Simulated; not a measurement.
# F vacancy in KCaF₃: how the atoms around it move

An F vacancy in KCaF₃, a crystal with space group Pnma: charge state +1, in a supercell of 39 atoms. The atoms were relaxed with r²SCAN.

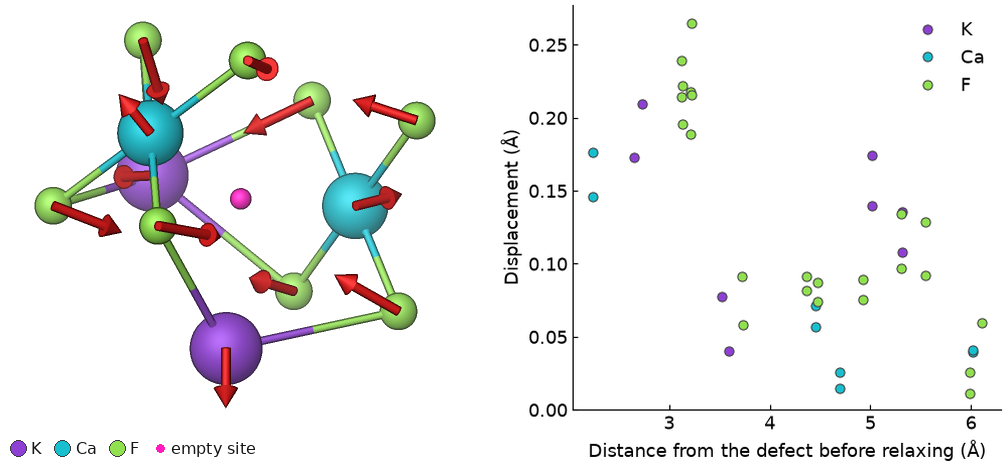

Left: the surroundings of the defect before relaxing, with arrows 6 times as long as the displacements. Right: how far each atom moves.

The nearest neighbours of the empty site are two Ca. Their distance from it grows from 2.24 to 2.39 Å on average. The largest displacement is 0.26 Å; beyond 4.4 Å, half the shortest distance between a defect and its periodic image, no atom moves by more than 0.18 Å.

Cost of the run (relaxation of atoms, r2SCAN, K8Ca8F23, 39 atoms, charge +1, k-mesh 1×1×1, cutoff 500 eV): 29 s of wall time on 4 threads of Arm Neoverse V2, shared host.
